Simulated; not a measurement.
The crystal is MgIn2O4 (Fd-3m).

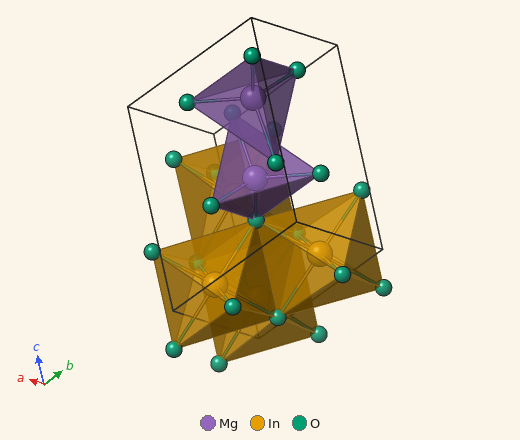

The structure (magnesium purple, indium orange, oxygen teal). Some periodic images of atoms are drawn too.

```xyz
14
Lattice="0.0000 4.5298 4.5298 4.5298 0.0000 4.5298 4.5298 4.5298 0.0000" Properties=species:S:1:pos:R:3 pbc="T T T"
Mg    6.7948    6.7948    6.7948
Mg    4.5298    4.5298    4.5298
In    1.1325    3.3974    3.3974
In    1.1325    1.1325    1.1325
In    3.3974    1.1325    3.3974
In    3.3974    3.3974    1.1325
O     3.3441    3.3441    3.3441
O     7.9805    5.6090    5.6090
O     5.6090    5.6090    7.9805
O     5.6090    7.9805    5.6090
O     5.7156    5.7156    3.3441
O     5.7156    3.3441    5.7156
O     7.9805    7.9805    7.9805
O     3.3441    5.7156    5.7156
```

The cell and positions are those that the Materials Project relaxed with its own functionals (PBE, PBE+U or r2SCAN), kept fixed. PAW set soft_2, made with PBE.

Gaps computed with an electronic-structure code without a self-energy: LDA 1.69 eV, LDA+SOC 1.69 eV and HSE06 3.30 eV. The mean ε∞ by LDA perturbation theory is 4.18.

Question: What gap should G0W0 on LDA give (4×4×4 mesh, 1019 empty bands, screening to 180 eV, default PAW files)?

About 3.19 eV: on its mesh the run moves the gap from 1.69 eV by +1.50 eV. Among the scalar-relativistic levels given, HSE06 is nearest (+0.11 eV). One-shot corrections scale roughly with one over ε∞, here 0.24. Bands and cutoff are finite, so the gap is not at the basis limit. The miss can reach some tenths of an eV and take either sign; the mesh is an error of its own. The many-body steps are scalar-relativistic: spin-orbit coupling is not in them.

Wall times in the study that this comes from, which may hold more runs than are used here (MgIn2O4, 14 atoms, k-mesh 4×4×4, cutoff 420 eV), all on 1 × NVIDIA H100 80GB HBM3 (shared by up to 6 runs) with 3 threads of AMD EPYC 7R13 (Zen 3), shared host:

| run | level | empty bands | screening cutoff | frequencies | wall time |
| --- | --- | --- | --- | --- | --- |
| SCF and bands | LDA | – | – | – | 12 s |
| G0W0 | LDA | 1019 | 180 eV | contour deformation | 66 s |
| SCF and bands | HSE06 | – | – | – | 52 s |
| SCF and bands | LDA, spin-orbit | – | – | – | 9 s |
| dielectric response | LDA | – | – | – | 44 s |

[Paths, hosts, dates, memory and timing lines, banners, echoed tables and standing remarks are left out of the program output.]

[Logs are printed without paths, hosts, clocks, repeated set-up lines and the standing remarks that a program may print on its own settings, such as how far it seeks lower states.]

[Runs of the session that timed out or met a known fault of the program may be left out.]

[Cells called generated may have been cut or substituted from an entry of the Crystallography Open Database or the Materials Project.]

[Hosts, paths, dates, database ids (printed as entryN), source tags and the programs' standing remarks are cut or masked in the printed files.]
